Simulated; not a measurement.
# Ba₂H₃I: zone-centre modes as displacements

Ba₂H₃I in the trigonal space group P3̄m1, a = 4.431 Å and c = 7.919 Å. The arrows show how the atoms move in three of the vibrations at the zone centre; half a period later all arrows turn round. Modes computed with PBEsol by density-functional perturbation theory on 2 × 2 × 2 wavevectors (a plane-wave cutoff of 420 eV and 6 × 6 × 4 k-points), at the computed lattice constants.

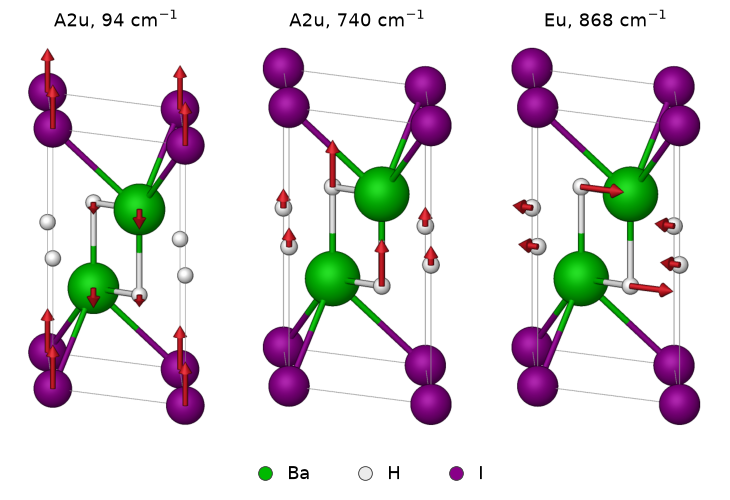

The A2u mode at 94 cm⁻¹: I has 69 % of the kinetic energy. The A2u mode at 740 cm⁻¹: only H atoms move. The Eu mode at 868 cm⁻¹ is twofold, so the motion can also point elsewhere; in it only H atoms move. The electric field that a polar vibration sets up near the zone centre splits off a longitudinal mode at a higher frequency, which isn't drawn here.

The run says nothing on whether this crystal structure is the stable one.

Cost of the run (DFPT phonons, PBEsol, Ba2H3I, 6 atoms, k-mesh 6×6×4, cutoff 420 eV, q-mesh 2×2×2): 2.5 min of wall time on 2 threads of AMD EPYC 9R45 (Zen 5), shared host.
